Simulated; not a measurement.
# Magnetic state of EuSi3Rh from several starts, part 2 of 2

Aim: find out whether EuSi3Rh carries moments, and which collinear order costs least.

Plane-wave spin-polarised DFT; first run at LDA with U = 6 eV on Eu f; each input names its own settings.

So far, largest site moment (μB): step 2 (start 1: ferro +) 6.83; step 3 (order 2, typed as antiferro q=(0,0,1/2) +−) 6.84.

**4. Order 3, typed as antiferro q=(1/2,1/2,1/2) +−**

Level of this step: LDA with U = 6 eV on Eu f; plane-wave spin-polarised DFT, collinear, default PAW files, self-consistent single point.

A self-consistent run from these starting moments shows which magnetic state they lead to.

This order needs a doubled cell of 10 atoms.

This run holds the same structure in another cell (a 5.770 → 11.540 Å, b 5.770 → 9.885 Å, c 11.540 → 4.211 Å, α 137.2 → 90.0°, β 137.2 → 68.6°, γ 62.1 → 31.1°).

input.yaml reads:

```yaml
crystal:
  lattice:
    - [-4.21082558, 4.21082558, 9.88495708]
    - [0.0, 0.0, 9.88495708]
    - [0.0, 4.21082558, 0.0]
  atoms:
    - { symbol: Eu, position: [0.0, 0.00259522, 0.0], spin: 7.0 }
    - { symbol: Eu, position: [0.5, 0.00259522, 0.0], spin: -7.0 }
    - { symbol: Si, position: [0.0, 0.41406473, 0.0] }
    - { symbol: Si, position: [0.5, 0.41406473, 0.0] }
    - { symbol: Si, position: [0.5, 0.76334815, 0.5] }
    - { symbol: Si, position: [0.0, 0.76334815, 0.5] }
    - { symbol: Si, position: [0.0, 0.26334815, 0.5] }
    - { symbol: Si, position: [0.5, 0.26334815, 0.5] }
    - { symbol: Rh, position: [0.0, 0.65464475, 0.0] }
    - { symbol: Rh, position: [0.5, 0.65464475, 0.0] }
magnetization:
  spin_polarized: true
kpoints:
  mp_grid: { grid: [6, 12, 12] }
hamiltonian:
  xc: lda
  hubbard: { sites: [{ species: Eu, l: f, u_eff: 6.0 }] }
scf:
  occupations: { method: fermi_dirac, width: 0.05 }
  lower_state_search: "off"
checkpoint:
  write: ground.run
  compress: false
  write_wavefunctions: false
  write_every: 100000
```

Started as:

```
dft run input.yaml --threads 4 --pin off --max-ram 8192MiB --backend cpu --events-out ev --progress --plain --runs-dir out
```

Numbers of over 12 decimals in the logs are rounded to 6 here.

The program printed:

```text
[...]
Free energy (F): -33347.466043 eV
[...]
Internal energy: -33347.439586 eV  (E = F + TS)
E sigma→0 (E₀):  -33347.452815 eV
Entropy (-TS):   -0.026457 eV (-2.646 meV/atom)
Fermi energy:    12.470589 eV
[...]
Occupation matrices written to <dir>
[key lines of the parts left out:]
SCF converged after 18 iterations
Magnetization: 0.0000 μB (46.0000 up, 46.0000 down)
```

Run time: 68 s. Hardware: 4 threads of Intel Xeon at 2.70GHz, shared host; peak memory 1.9 GiB.

Site moment by atom:

```
atom  site moment (μB)
 Eu1              6.83
 Eu2             -6.83
 Si3              0.00
 Si4              0.00
 Si5              0.01
 Si6             -0.01
 Si7              0.01
 Si8             -0.01
 Rh9              0.00
Rh10              0.00
```

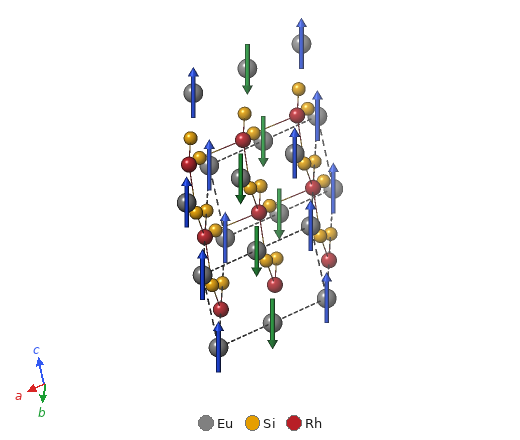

Site moment as arrows, the longest 6.83 μB. Up and down stand for the sign. Arrows give size and sign along the axis of quantisation, drawn up and down the page. The two directions have two colours. 1×1×2 cells are drawn. Some periodic images of atoms are drawn too.

The run ends antiferromagnetic, with moments up to 6.83 μB, 0.742 meV an atom below the first run in free energy.

**5. Start 4: antiferro q=(0,1/2,0) +−**

A self-consistent run from these starting moments shows which magnetic state they lead to.

This order needs a doubled cell of 10 atoms.

This run holds the same structure in another cell (a 11.540 → 5.770 Å, b 9.885 → 11.540 Å, c 4.211 → 5.770 Å, α 90.0 → 137.2°, β 68.6 → 137.2°, γ 31.1 → 62.1°).

input.yaml, the sections that differ from step 4:

```yaml
crystal:
  lattice:
    - [-2.10541279, 2.10541279, 4.94247854]
    - [4.21082558, -4.21082558, 9.88495708]
    - [2.10541279, 2.10541279, -4.94247854]
  atoms:
    - { symbol: Eu, position: [0.00259522, 0.00129761, 0.0], spin: 7.0 }
    - { symbol: Eu, position: [0.00259522, 0.50129761, 0.0], spin: -7.0 }
    - { symbol: Si, position: [0.41406473, 0.207032365, 0.0] }
    - { symbol: Si, position: [0.41406473, 0.707032365, 0.0] }
    - { symbol: Si, position: [0.26334815, 0.381674075, 0.5] }
    - { symbol: Si, position: [0.26334815, 0.881674075, 0.5] }
    - { symbol: Si, position: [0.76334815, 0.131674075, 0.5] }
    - { symbol: Si, position: [0.76334815, 0.631674075, 0.5] }
    - { symbol: Rh, position: [0.65464475, 0.327322375, 0.0] }
    - { symbol: Rh, position: [0.65464475, 0.827322375, 0.0] }
kpoints:
  mp_grid: { grid: [12, 6, 12] }
# magnetization, hamiltonian, scf, checkpoint: as in step 4
```

The program printed:

```text
[...]
Crystal: 10 atoms, lattice volume = 175.271 Å³
Basis set: ecut = 420 eV, 3389 PW (Γ)
Bands: 64, of which v1, the nominal top of the filled ones, is band 46 counted from 1 (45 counted from 0)
Symmetry: 2 space group operations
[...]
k-points: 242 of 864 (time reversal used)
[...]
Starting moments: Σ|m| = 14 μB on 2 of 10 sites
[...]
Free energy (F): -33347.458836 eV
[...]
Internal energy: -33347.431316 eV  (E = F + TS)
E sigma→0 (E₀):  -33347.445076 eV
Entropy (-TS):   -0.027520 eV (-2.752 meV/atom)
Fermi energy:    12.476924 eV
[...]
Occupation matrices written to <dir>
[key lines of the parts left out:]
SCF converged after 14 iterations
Magnetization: 0.0000 μB (46.0000 up, 46.0000 down)
```

It took 2.4 min on 4 threads; peak memory 3.8 GiB; 9.1 min of CPU time.

The run ends antiferromagnetic, with moments up to 6.83 μB.

**6. Ranking**

Lowest of the starts tried; no proof of the ground state. Ranking, by row:

```
                 typed order        final state  order kept  energy over the lowest (meV an atom)  energy (meV a magnetic atom)  largest moment (μB)  net moment (μB a cell)  atoms
antiferro q=(1/2,1/2,1/2) +-  antiferromagnetic         yes                                     0                             0                6.833                       0     10
    antiferro q=(0,0,1/2) +-  antiferromagnetic         yes                                 0.604                          3.02                6.837                       0     10
    antiferro q=(0,1/2,0) +-  antiferromagnetic         yes                                 0.721                         3.604                6.833                       0     10
                     ferro +      ferromagnetic         yes                                 0.742                          3.71                6.829                   6.939      5
```

**7. Results**

```json
{
  "lowest state found": "antiferromagnetic (typed antiferro q=(1/2,1/2,1/2) +−)",
  "largest site moment in that state": "6.83 μB",
  "net moment a cell in that state": "0 μB",
  "next state": "antiferromagnetic, 3.02 meV a magnetic atom higher"
}
```

In words: Of the runs that finished, the antiferromagnetic state from the start «antiferro q=(1/2,1/2,1/2) +−» lies lowest, with moments up to 6.83 μB, 3.0 meV a magnetic atom below the next, another antiferromagnetic state. The moments on Eu change by no more than 1 % between the orders, so they keep their size.

Caveats: Only free energies at a smearing of 0.05 eV are compared; with states at the Fermi level the differences shift at zero width. Only 4 distinct end states were reached, which is no proof of the ground state: further patterns and wavevectors are not in the ranking. The cell is a computed entry of a database, at its computed volume; whether it is the phase that this substance takes at low temperature was not checked, so the results belong to this structure alone. The program's own search for lower states was off in the run that this rests on. The 4f shell is half filled, so it carries no orbital moment to first order.

[Logs and program files are shortened in this print: banners, set-up blocks, solver, clock and traceback lines can be left out without a mark of their own.]

[Logs are printed without paths, hosts, clocks, repeated set-up lines and the standing remarks that a program may print on its own settings, such as how far it seeks lower states.]

[Hosts, paths, dates, database ids (printed as entryN), source tags and the programs' standing remarks are cut or masked in the printed files.]

[Where a cell is said to come from a database of computed structures, the database is the Materials Project.]
